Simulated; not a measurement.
## Al2O3 (R-3c): Ti_Al, q = −1

How does the lattice of Al2O3 (R-3c) respond to Ti_Al at charge −1, and which states lie at the filling edge? The model is a cell of 80 host atoms with 1 Al taken out and 1 Ti put in.

Calculated with an electronic-structure code; plane-wave PAW DFT, PBEsol; relaxation and single points of a defect supercell at fixed charge in a uniform background.

## Step 1: The structure

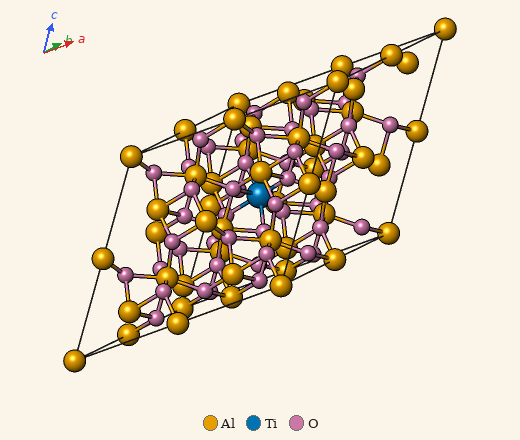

The starting structure, seen slightly off an axis (aluminium orange, titanium blue, oxygen pink). Bonds to atoms that aren't drawn are left out. Some periodic images of atoms are drawn too.

The cell holds 80 atoms: 31 Al, 1 Ti and 48 O. Its edges and angles: a = 10.278 Å, b = 10.278 Å, c = 10.278 Å, α = 55.3°, β = 55.3°, γ = 55.3°. It derives from Al2O3 (space group R-3c). Nearest the centre at fractional (0.426, 0.426, 0.426): Ti2 at 0.00 Å, O49 at 1.86 Å, O20 at 1.86 Å, O26 at 1.86 Å, O47 at 1.97 Å, O25 at 1.97 Å, O18 at 1.97 Å, Al1 at 2.66 Å. The cell carries charge −1.

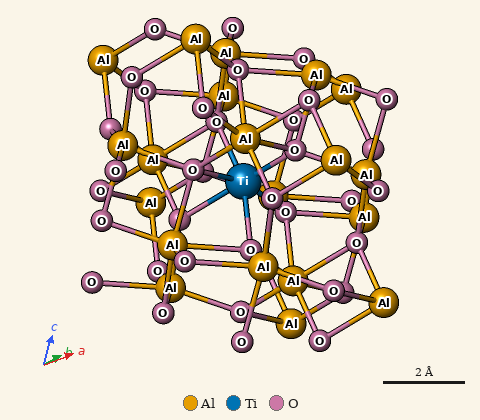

The atoms within 5 Å of the centre.

Coordinates:

```xyz
80
Lattice="4.7733 2.7559 8.6752 -4.7733 2.7559 8.6752 0.0000 -5.5117 8.6752" Properties=species:S:1:pos:R:3 pbc="T T T"
Al    0.0000    0.0000    8.4317
Ti    0.0000    0.0000   11.0876
Al    0.0000    0.0000    1.9253
Al    0.0000    0.0000    4.5811
O     0.9268   -1.3779    5.4220
O     1.6567    0.1137    7.5908
O    -1.6567   -0.1137    5.4220
O     0.7299    1.4916    5.4220
O    -0.7299   -1.4916    7.5908
O    -0.9268    1.3779    7.5908
Al    0.0000   -2.7559   12.7694
Al    0.0000   -2.7559   15.4252
Al    0.0000   -2.7559    6.2629
Al    0.0000   -2.7559    8.9188
O     0.9268   -4.1338    9.7597
O     1.6567   -2.6422   11.9285
O    -1.6567   -2.8696    9.7597
O     0.7299   -1.2642    9.7597
O    -0.7299   -4.2475   11.9285
O    -0.9268   -1.3779   11.9285
Al   -2.3867    1.3779   12.7694
Al   -2.3867    1.3779   15.4252
Al   -2.3867    1.3779    6.2629
Al   -2.3867    1.3779    8.9188
O    -1.4598    0.0000    9.7597
O    -0.7299    1.4916   11.9285
O    -4.0434    1.2642    9.7597
O    -1.6567    2.8696    9.7597
O    -3.1166   -0.1137   11.9285
O    -3.3135    2.7559   11.9285
Al   -2.3867   -1.3779   17.1070
Al   -2.3867   -1.3779   19.7628
Al   -2.3867   -1.3779   10.6005
Al   -2.3867   -1.3779   13.2564
O    -1.4598   -2.7559   14.0973
O    -0.7299   -1.2642   16.2661
O    -4.0434   -1.4916   14.0973
O    -1.6567    0.1137   14.0973
O    -3.1166   -2.8696   16.2661
O    -3.3135    0.0000   16.2661
Al    2.3867    1.3779   12.7694
Al    2.3867    1.3779   15.4252
Al    2.3867    1.3779    6.2629
Al    2.3867    1.3779    8.9188
O     3.3135    0.0000    9.7597
O     4.0434    1.4916   11.9285
O     0.7299    1.2642    9.7597
O     3.1166    2.8696    9.7597
O     1.6567   -0.1137   11.9285
O     1.4598    2.7559   11.9285
Al    2.3867   -1.3779   17.1070
Al    2.3867   -1.3779   19.7628
Al    2.3867   -1.3779   10.6005
Al    2.3867   -1.3779   13.2564
O     3.3135   -2.7559   14.0973
O     4.0434   -1.2642   16.2661
O     0.7299   -1.4916   14.0973
O     3.1166    0.1137   14.0973
O     1.6567   -2.8696   16.2661
O     1.4598    0.0000   16.2661
Al    0.0000    2.7559   17.1070
Al    0.0000    2.7559   19.7628
Al    0.0000    2.7559   10.6005
Al    0.0000    2.7559   13.2564
O     0.9268    1.3779   14.0973
O     1.6567    2.8696   16.2661
O    -1.6567    2.6422   14.0973
O     0.7299    4.2475   14.0973
O    -0.7299    1.2642   16.2661
O    -0.9268    4.1338   16.2661
Al    0.0000    0.0000   21.4446
Al    0.0000    0.0000   24.1004
Al    0.0000    0.0000   14.9382
Al    0.0000    0.0000   17.5940
O     0.9268   -1.3779   18.4349
O     1.6567    0.1137   20.6037
O    -1.6567   -0.1137   18.4349
O     0.7299    1.4916   18.4349
O    -0.7299   -1.4916   20.6037
O    -0.9268    1.3779   20.6037
```

Screening for the image-charge correction: ε∞ = (3.29, 3.29, 3.26), ε0 = (9.66, 9.66, 11.75), from a response run on this crystal (DFPT, PBEsol) at that run's own cell.

The cell's shortest repeat is 9.5 Å.

Spin is on, and the cell's moment is fixed at 2 μB.

## Step 2: Relaxation, PBEsol

Each atom starts 0.05 Å or so off its site in a random direction: a symmetric start keeps its symmetry, and would miss off-centre moves and Jahn–Teller distortions. Forces are taken at one point at (¼, ¼, ¼). The cell holds 1 electron more than the neutral one, with a uniform background that keeps it neutral on the whole. The moment is locked at 2 μB to get this spin state; other moments, where tried, are runs of their own.

The input, qm1_M2.relax/input.yaml:

```yaml
crystal:
  lattice:
    - [2.38665266, 1.37793456, 4.33762254]
    - [-2.38665266, 1.37793456, 4.33762254]
    - [0.0, -2.75586912, 4.33762254]
  atoms:
    - { symbol: Al, position: [0.6479532, 0.6479532, 0.6479532] }
    - { symbol: Al, position: [0.8520468, 0.8520468, 0.8520468] }
    - { symbol: Al, position: [0.1479532, 0.1479532, 0.1479532] }
    - { symbol: Al, position: [0.3520468, 0.3520468, 0.3520468] }
    - { symbol: O, position: [0.44416831, 0.05583169, 0.75] }
    - { symbol: O, position: [0.94416831, 0.25, 0.55583169] }
    - { symbol: O, position: [0.05583169, 0.75, 0.44416831] }
    - { symbol: O, position: [0.75, 0.44416831, 0.05583169] }
    - { symbol: O, position: [0.25, 0.55583169, 0.94416831] }
    - { symbol: O, position: [0.55583169, 0.94416831, 0.25] }
  supercell: [2, 2, 2]
  defects: [{ substitution: { at: 1, symbol: Ti } }]
total_charge: -1
basis:
  ecutwfc: 420
  xc_grid: 2
hamiltonian:
  xc: pbesol
  pseudopotentials: { kind: paw, paw: { folder: soft_1 }, xc_functional: pbe }
kpoints:
  mp_grid: { grid: [1, 1, 1], shift: [0.25, 0.25, 0.25] }
magnetization:
  spin_polarized: true
  initial_magnetization: 2
  spin_locking: { lock_magnetization: hard }
scf:
  occupations: { method: fixed }
  max_iter: 80
output:
  forces: true
  charged_corrections: { epsilon: [3.29, 3.29, 3.26], static_epsilon: [9.66, 9.66, 11.75] }
relax:
  f_tol: 0.02
  max_steps: 80
  random_displacement: { amplitude: 0.05, seed: 430 }
checkpoint:
  write: "../qm1_M2.relax.run"
  compress: false
  write_wavefunctions: true
  write_every: 100000
```

Command:

```console
$ dft run input.yaml --threads 4 --pin off --max-ram 7536MiB --backend cpu --events-out ev --progress --plain --runs-dir out
```

Numbers of over 12 decimals in the logs are rounded to 6 here.

The log of the run:

```text
[... repeated set-up lines and file paths are left out, and long positions are rounded to six places ...]
Engine: dft, x86_64-unknown-linux-gnu
Pseudopotentials: kind: paw
Pseudopotential: Al, paw, valence charge 3, recommended cutoff 420 eV (normal), soft_1/Al.paw
Pseudopotential: Ti, paw, valence charge 12, recommended cutoff 420 eV (normal), soft_1/Ti.paw
Pseudopotential: O, paw, valence charge 6, recommended cutoff 420 eV (normal), soft_1/O.paw
Functional definition: PBEsol
  exchange = pbesol_x
  correlation = pbesol_c
Crystal: 80 atoms, lattice volume = 684.717 Å³
Basis set: ecut = 420 eV, 13355 PW (Γ), exchange–correlation on 144×144×144 points (8 copies of the dense FFT grid, shifted against one another)
Bands: 278, of which v1, the nominal top of the filled ones, is band 197 counted from 1 (196 counted from 0)
Symmetry: 1 space group operations
k-points: 1
Non-local potential: Al, projectors of the file, l = 0: 2, l = 1: 2, l = 2: 1
Non-local potential: Ti, projectors of the file, l = 0: 3, l = 1: 2, l = 2: 3, l = 3: 1
Non-local potential: O, projectors of the file, l = 0: 2, l = 1: 2, l = 2: 1
PAW form: soft (Blöchl's): semilocal exchange-correlation on the pseudo side does not see the compensation charge
PAW frozen core: Al, regenerated for the run's functional, and the local potential with it (the file was generated under x = pbe(κ = 0.804, μ = 0.219515), c = pbe(β = 0.066725))
PAW frozen core: Ti, regenerated for the run's functional, and the local potential with it (the file was generated under x = pbe(κ = 0.804, μ = 0.219515), c = pbe(β = 0.066725))
PAW frozen core: O, regenerated for the run's functional, and the local potential with it (the file was generated under x = pbe(κ = 0.804, μ = 0.219515), c = pbe(β = 0.066725))
PAW one-centre angular grid: Al, 110 points (default); XC on 64 Gauss nodes
PAW one-centre angular grid: Ti, 590 points (default); XC on 64 Gauss nodes
PAW one-centre angular grid: O, 110 points (default); XC on 64 Gauss nodes
Initial density: superposition of atomic densities (chi_scale 0.1, normalization cell, long waves kept (reshape's long-wave potential 0.31 eV rms))
Starting moments: Σ|m| = 2 μB on 80 of 80 sites
Initial wavefunctions: pseudopotential atomic-orbital guess
Functional: x = pbesol(κ = 0.804, μ = 0.123457), c = pbesol(β = 0.046)
SCF iter   1: F=—  HF=-45795.993731 eV  |F-HF|=—  |Δ(HF+E_count)|=         —  Δρ=6.97e-2 (↑6.97e-2 ↓5.54e-2)  dr2=1.32e2  dr2_m=1.96e0  M=2.000 μB ∫|m|=2.041 μB  β_m=0.30  ethr=3.10e-3  ⟨swp⟩=5.0  Hψ=1666  notcnv=0  defer=156
preconditioner: auto → Resta (q_TF=auto, 2.488 Å⁻¹)  ε∞=3.4  [insulator: Δε(μ)=0.124 eV  Ē_g=17.900 eV  n_scr=174 (ndim 8)  ℏωp=27.9 eV  f_vac=0.000  ε∞_Penn≈3.4]
spin=Collinear: Resta preconditioning applied to the charge; magnetization (m = ρ↑ − ρ↓) channel mixes plain (no charge-response kernel on spin).
SCF iter   2: F=—  HF=-45770.477393 eV  |F-HF|=—  |Δ(HF+E_count)|=    2.55e1  Δρ=3.40e-2 (↑3.40e-2 ↓3.03e-2)  dr2=3.18e1  dr2_m=9.61e-1  M=2.000 μB ∫|m|=2.037 μB  β_m=0.42  ethr=3.10e-3  ⟨swp⟩=4.0  Hψ=985  notcnv=0  defer=156
SCF iter   3: F=—  HF=-45763.059351 eV  |F-HF|=—  |Δ(HF+E_count)|=    7.42e0  Δρ=1.82e-2 (↑1.82e-2 ↓1.38e-2)  dr2=3.82e0  dr2_m=2.12e-1  M=2.000 μB ∫|m|=2.051 μB  β_m=0.52  ethr=3.10e-3  ⟨swp⟩=3.5  Hψ=845  notcnv=0  defer=157
SCF iter   4: F=—  HF=-45763.068277 eV  |F-HF|=—  |Δ(HF+E_count)|=   8.93e-3  Δρ=1.82e-2 (↑1.82e-2 ↓7.31e-3)  dr2=5.47e0  dr2_m=4.22e-1  M=2.000 μB ∫|m|=2.066 μB  β_m=0.48  ethr=9.69e-4  ⟨swp⟩=3.0  Hψ=981  notcnv=0  defer=157
SCF iter   5: F=—  HF=-45762.510725 eV  |F-HF|=—  |Δ(HF+E_count)|=   5.58e-1  Δρ=8.64e-3 (↑8.64e-3 ↓4.66e-3)  dr2=1.15e0  dr2_m=7.12e-2  M=2.000 μB ∫|m|=2.053 μB  β_m=0.43  ethr=9.69e-4  ⟨swp⟩=3.5  Hψ=893  notcnv=0  defer=157
SCF iter   6: F=—  HF=-45762.422059 eV  |F-HF|=—  |Δ(HF+E_count)|=   8.87e-2  Δρ=6.21e-3 (↑6.21e-3 ↓2.73e-3)  dr2=5.68e-1  dr2_m=3.99e-2  M=2.000 μB ∫|m|=2.060 μB  β_m=0.56  ethr=2.92e-4  ⟨swp⟩=2.0  Hψ=491  notcnv=0  defer=157
SCF iter   7: F=—  HF=-45762.429241 eV  |F-HF|=—  |Δ(HF+E_count)|=   7.18e-3  Δρ=1.37e-2 (↑1.37e-2 ↓7.98e-4)  dr2=2.42e0  dr2_m=3.03e-1  M=2.000 μB ∫|m|=2.086 μB  β_m=0.49  ethr=1.44e-4  ⟨swp⟩=3.0  Hψ=803  notcnv=0  defer=158  recentre
SCF iter   8: F=—  HF=-45762.389016 eV  |F-HF|=—  |Δ(HF+E_count)|=   4.02e-2  Δρ=4.53e-3 (↑4.53e-3 ↓5.73e-4)  dr2=2.75e-1  dr2_m=2.87e-2  M=2.000 μB ∫|m|=2.067 μB  β_m=0.46  ethr=1.44e-4  ⟨swp⟩=2.5  Hψ=491  notcnv=0  defer=157
SCF iter   9: F=—  HF=-45762.388103 eV  |F-HF|=—  |Δ(HF+E_count)|=   9.13e-4  Δρ=4.07e-3 (↑4.07e-3 ↓9.36e-5)  dr2=2.05e-1  dr2_m=2.59e-2  M=2.000 μB ∫|m|=2.069 μB  β_m=0.38  ethr=6.97e-5  ⟨swp⟩=2.0  Hψ=491  notcnv=0  defer=157
SCF iter  10: F=—  HF=-45762.384789 eV  |F-HF|=—  |Δ(HF+E_count)|=   3.31e-3  Δρ=1.61e-3 (↑1.61e-3 ↓4.43e-5)  dr2=2.82e-2  dr2_m=4.08e-3  M=2.000 μB ∫|m|=2.067 μB  β_m=0.48  ethr=5.19e-5  ⟨swp⟩=2.0  Hψ=406  notcnv=0  defer=156
SCF iter  11: F=—  HF=-45762.387141 eV  |F-HF|=—  |Δ(HF+E_count)|=   2.35e-3  Δρ=3.37e-3 (↑3.37e-3 ↓6.26e-5)  dr2=1.48e-1  dr2_m=1.78e-2  M=2.000 μB ∫|m|=2.070 μB  β_m=0.74  ethr=7.15e-6  ⟨swp⟩=2.5  Hψ=409  notcnv=0  defer=157  recentre
SCF iter  12: F=—  HF=-45762.384780 eV  |F-HF|=—  |Δ(HF+E_count)|=   2.36e-3  Δρ=3.37e-4 (↑3.37e-4 ↓2.68e-5)  dr2=1.57e-3  dr2_m=1.70e-4  M=2.000 μB ∫|m|=2.066 μB  β_m=0.64  ethr=7.15e-6  ⟨swp⟩=2.0  Hψ=408  notcnv=0  defer=157
SCF iter  13: F=—  HF=-45762.385269 eV  |F-HF|=—  |Δ(HF+E_count)|=   4.89e-4  Δρ=2.90e-4 (↑2.90e-4 ↓1.23e-5)  dr2=7.70e-4  dr2_m=1.32e-4  M=2.000 μB ∫|m|=2.067 μB  β_m=0.61  ethr=3.97e-7  ⟨swp⟩=1.5  Hψ=482  notcnv=0  defer=156
SCF iter  14: F=—  HF=-45762.385300 eV  |F-HF|=—  |Δ(HF+E_count)|=   3.15e-5  Δρ=4.36e-4 (↑4.36e-4 ↓6.84e-6)  dr2=2.12e-3  dr2_m=3.01e-4  M=2.000 μB ∫|m|=2.068 μB  β_m=0.52  ethr=1.95e-7  ⟨swp⟩=2.0  Hψ=408  notcnv=0  defer=156  recentre
SCF iter  15: F=—  HF=-45762.385298 eV  |F-HF|=—  |Δ(HF+E_count)|=   1.95e-6  Δρ=1.57e-4 (↑1.57e-4 ↓1.11e-5)  dr2=3.09e-4  dr2_m=4.00e-5  M=2.000 μB ∫|m|=2.068 μB  β_m=0.48  ethr=1.95e-7  ⟨swp⟩=2.0  Hψ=798  notcnv=0  defer=156
SCF iter  16: F=—  HF=-45762.385299 eV  |F-HF|=—  |Δ(HF+E_count)|=   4.93e-7  Δρ=6.15e-5 (↑6.15e-5 ↓7.79e-6)  dr2=1.05e-5  dr2_m=6.09e-6  M=2.000 μB ∫|m|=2.068 μB  β_m=0.74  ethr=7.85e-8  ⟨swp⟩=2.0  Hψ=406  notcnv=0  defer=156
SCF iter  17: F=—  HF=-45762.385306 eV  |F-HF|=—  |Δ(HF+E_count)|=   7.30e-6  Δρ=1.12e-4 (↑1.12e-4 ↓1.75e-5)  dr2=6.31e-5  dr2_m=1.90e-5  M=2.000 μB ∫|m|=2.068 μB  β_m=0.35  ethr=2.54e-9  ⟨swp⟩=3.5  Hψ=1354  notcnv=0
[...]
[... the SCF cycles and remarks between the steps are left out from here to the last step ...]
relax step   2: F+E_penalty+E_count = -45764.46087438 eV  Δ(F+E_penalty+E_count) = -2.074e0 eV  max|allowed force component| = 2.289e0 eV/Å  Δτ_max = 0.0934 Å  (18 SCF iters, dr2 threshold 1.00e-4 eV, accepted)
relax step   3: F+E_penalty+E_count = -45765.78484264 eV  Δ(F+E_penalty+E_count) = -1.324e0 eV  max|allowed force component| = 4.262e-1 eV/Å  Δτ_max = 0.1481 Å  (8 SCF iters, dr2 threshold 1.00e-4 eV, accepted)
relax step   4: F+E_penalty+E_count = -45765.84886641 eV  Δ(F+E_penalty+E_count) = -6.402e-2 eV  max|allowed force component| = 2.020e-1 eV/Å  Δτ_max = 0.0363 Å  (7 SCF iters, dr2 threshold 1.14e-5 eV, accepted)
relax step   5: F+E_penalty+E_count = -45765.83771732 eV  Δ(F+E_penalty+E_count) = +1.115e-2 eV  max|allowed force component| = 4.161e-1 eV/Å  Δτ_max = 0.0484 Å  (9 SCF iters, dr2 threshold 2.55e-6 eV, rejected (line search))
relax step   6: F+E_penalty+E_count = -45765.86079315 eV  Δ(F+E_penalty+E_count) = -1.193e-2 eV  max|allowed force component| = 1.100e-1 eV/Å  Δτ_max = 0.0130 Å  (12 SCF iters, accepted)
relax step   7: F+E_penalty+E_count = -45765.86862802 eV  Δ(F+E_penalty+E_count) = -7.835e-3 eV  max|allowed force component| = 3.072e-1 eV/Å  Δτ_max = 0.0112 Å  (14 SCF iters, dr2 threshold 2.72e-6 eV, accepted)
relax step   8: F+E_penalty+E_count = -45765.82037807 eV  Δ(F+E_penalty+E_count) = +4.825e-2 eV  max|allowed force component| = 4.963e-1 eV/Å  Δτ_max = 0.0398 Å  (7 SCF iters, dr2 threshold 2.80e-5 eV, rejected (line search))
relax step   9: F+E_penalty+E_count = -45765.87500003 eV  Δ(F+E_penalty+E_count) = -6.372e-3 eV  max|allowed force component| = 1.976e-1 eV/Å  Δτ_max = 0.0100 Å  (12 SCF iters, accepted)
relax step  10: F+E_penalty+E_count = -45765.88492989 eV  Δ(F+E_penalty+E_count) = -9.930e-3 eV  max|allowed force component| = 1.057e-1 eV/Å  Δτ_max = 0.0174 Å  (7 SCF iters, dr2 threshold 1.62e-5 eV, accepted)
relax step  11: F+E_penalty+E_count = -45765.88851774 eV  Δ(F+E_penalty+E_count) = -3.588e-3 eV  max|allowed force component| = 7.807e-2 eV/Å  Δτ_max = 0.0189 Å  (7 SCF iters, dr2 threshold 3.20e-6 eV, accepted)
relax step  12: F+E_penalty+E_count = -45765.88948422 eV  Δ(F+E_penalty+E_count) = -9.665e-4 eV  max|allowed force component| = 1.799e-2 eV/Å  Δτ_max = 0.0067 Å  (6 SCF iters, dr2 threshold 1.74e-6 eV, accepted)
iter 1 solved again at ethr=1.89e-10 eV; its pass at ethr=3.10e-3 eV (dr2=7.45e-7 eV) is discarded
SCF iter   1: F=—  HF=-45765.889485 eV  |F-HF|=—  |Δ(HF+E_count)|=         —  Δρ=6.04e-6 (↑6.04e-6 ↓5.79e-6)  dr2=7.46e-7  dr2_m=7.80e-9  M=2.000 μB ∫|m|=2.083 μB  β_m=0.30  ethr=1.89e-10  ⟨swp⟩=1.0  Hψ=1262  notcnv=0  defer=154
SCF iter   2: F=—  HF=-45765.889485 eV  |F-HF|=—  |Δ(HF+E_count)|=   1.44e-7  Δρ=2.71e-6 (↑2.71e-6 ↓2.52e-6)  dr2=1.73e-7  dr2_m=3.33e-9  M=2.000 μB ∫|m|=2.083 μB  β_m=0.41  ethr=1.89e-10  ⟨swp⟩=3.0  Hψ=798  notcnv=0  defer=154
SCF iter   3: F=-45765.889485 eV  HF=-45765.889485 eV  |F-HF|=7.41e-9  |Δ(HF+E_count)|=   2.44e-8  Δρ=1.12e-6 (↑1.12e-6 ↓1.03e-6)  dr2=3.40e-8  dr2_m=7.39e-10  M=2.000 μB ∫|m|=2.083 μB  ethr=2.54e-11  ⟨swp⟩=3.5  Hψ=1352  notcnv=0
SCF 13 converged in 3 iterations: F = -45765.889485 eV  dr2 = 3.40e-8
relax step  13: F+E_penalty+E_count = -45765.88948462 eV  Δ(F+E_penalty+E_count) = -4.020e-7 eV  max|allowed force component| = 1.798e-2 eV/Å  Δτ_max = 0.0000 Å  (3 SCF iters, accepted)
NSCF: frozen V_eff on 1 k-points
the band table was solved once a step of the walk had ended and its energy, with any forces and stress, was formed, with the checks that follow a solve (2881 applications of the Hamiltonian). They found nothing against the state; [...]
SCF converged after 3 iterations
Magnetization: 2.0000 μB (198.0000 up, 196.0000 down)
Absolute magnetization: 2.0884 μB (∫|ρ↑−ρ↓|, with the PAW one-centre terms)
Spin contamination: 0.0034 ħ² per cell (⟨S²⟩ above its minimum at these occupations)
Per-site moments (μB) at R_I (Å): [(0.000264716, 0.772144), (1.189537, 0.834245), (3.848365469791797e-5, 0.767388), [... 77 left out ...]
Free energy (F): -45765.889485 eV
Harris-Foulkes:  -45765.889485 eV  (|F-HF|=7.41e-9)
Internal energy: -45765.889485 eV  (E = F + TS)
E sigma→0 (E₀):  -45765.889485 eV
Fermi energy:    13.466145 (↑ 13.466145, ↓ 7.762878) eV
--- Per-component energies (eV) ---
  E_band       = 335.149261
  E_kinetic    = 9378.242097
  E_local      = -16878.959816  (includes V_loc(G=0)·N_el)
  E_nonlocal   = 2891.647784
  E_hartree    = 6446.707649
  E_xc         = -4769.188365
  E_vxc        = -5544.699975  (∫ρ·V_xc dr)
  E_paw        = -22746.813373  (= ΣΔE_a)
  E_vpaw       = -2404.534855  (= ΣTr[D̂ρ^β])
  E_aug_tail   = 0.038016  (compensation charges beyond the density's cutoff)
  E_ewald      = -20089.989991
  E_core_change = 2.426515  (= ΣΔE_core)
  E_smearing   = -0.000000  (= −TS)
  E_closure    = 0.000000  (closes the sum)
  E_deformation_potential = -18.764098  (in the stress; not in F)
  Σ components = -45765.889485   (vs F -45765.889485, Δ=0.00e0)
--- Forces (eV/Å), atoms counted from 1 ---
  atom   1  Al    -0.00432336     0.00178556     0.00785780
  atom   2  Ti     0.01182548    -0.01322220     0.01499967
  [... 15 atoms left out ...]
  atom  18  O      0.00067614    -0.00355981     0.00289366
  [... 1 atom left out ...]
  atom  20  O      0.00614096     0.01017615    -0.01798293
  [... 4 atoms left out ...]
  atom  25  O     -0.01351320     0.01276902    -0.00023384
  atom  26  O     -0.00739703     0.00045593    -0.01659729
  [... 20 atoms left out ...]
  atom  47  O     -0.00181884    -0.00501538     0.00825007
  [... 1 atom left out ...]
  atom  49  O      0.00782641    -0.00160766    -0.00177036
  [... 3 atoms left out ...]
  atom  53  Al     0.00337687    -0.00392119     0.00223606
  [... 9 atoms left out ...]
  atom  63  Al    -0.00007544    -0.00151922     0.00412091
  [... 17 atoms left out ...]
  max |Σ_I F_I| component: 3.09e-5 eV/Å
--- Charged-cell corrections in eV (Makov–Payne, q = -1.000 e, ε = [9.660, 9.660, 11.750]) ---
  F (periodic)     = -45765.889485  (uncorrected; the corrections below are reported, never added to it)
  E_corr1          = +0.228800  (monopole, q²α_M/2ε̄L, of the cell on which ε is isotropic)
  F Makov-Payne    = -45765.660685  (F + E_corr1; no measured alignment; for a localised charge, not one spread in a band: unchecked)
  no potential alignment in this run, which stands beside a crystal: run the host's input off dft write-host-input, and read the two finished runs by dft place-levels (neither reads a slab, a wire or a sheet, whose cell leaves a vacuum)
--- Band table (eV) ---
  k-point 0 ↑: bands = ["-43.9936", "-20.7942", "-20.5407", "-20.5269", [... 270 left out ...] "20.5728", "20.6956", "20.7200", "20.8203"]
  k-point 0 ↓: bands = ["-42.5583", "-19.7177", "-18.9656", "-18.9297", [... 270 left out ...] "20.5973", "20.7439", "20.7486", "20.8563"]
--- Relaxed structure (13 steps of the walk, 11 accepted, 0 SCFs on fresh bases) ---
  F+E_penalty+E_count = -45765.88948462 eV   max|allowed force component| = 1.798e-2 eV/Å
  atoms:
    - { symbol: Al, position: [0.324594, 0.324892, 0.324714] }
    - { symbol: Ti, position: [0.428278, 0.429112, 0.428419] }
    [... 15 atoms left out ...]
    - { symbol: O, position: [0.374267, 0.211112, 0.530192] }
    [... 1 atom left out ...]
    - { symbol: O, position: [0.259148, 0.476549, 0.645591] }
    [... 4 atoms left out ...]
    - { symbol: O, position: [0.210567, 0.530333, 0.374626] }
    - { symbol: O, position: [0.476024, 0.645738, 0.259428] }
    [... 20 atoms left out ...]
    - { symbol: O, position: [0.530076, 0.374767, 0.210566] }
    [... 1 atom left out ...]
    - { symbol: O, position: [0.644998, 0.259856, 0.476134] }
    [... 3 atoms left out ...]
    - { symbol: Al, position: [0.573625, 0.076263, 0.572688] }
    [... 9 atoms left out ...]
    - { symbol: Al, position: [0.572577, 0.574097, 0.075918] }
    [... 17 atoms left out ...]
```

Elapsed: 3.6 min, on 4 threads of AMD EPYC 7R13 (Zen 3), shared host; peak memory 2.5 GiB.

(Part 1 of 2 ends here.)

[Logs are printed without paths, hosts, clocks, repeated set-up lines and the standing remarks that a program may print on its own settings, such as how far it seeks lower states.]

[Hosts, paths, dates, database ids (printed as entryN), source tags and the programs' standing remarks are cut or masked in the printed files.]

[A defect's name tells the site on which it was built; relaxed atoms can leave that site.]

[For some hosts the program warned that the k-mesh of the response run may be too coarse for force constants and the static dielectric constant; such warnings are not shown here.]
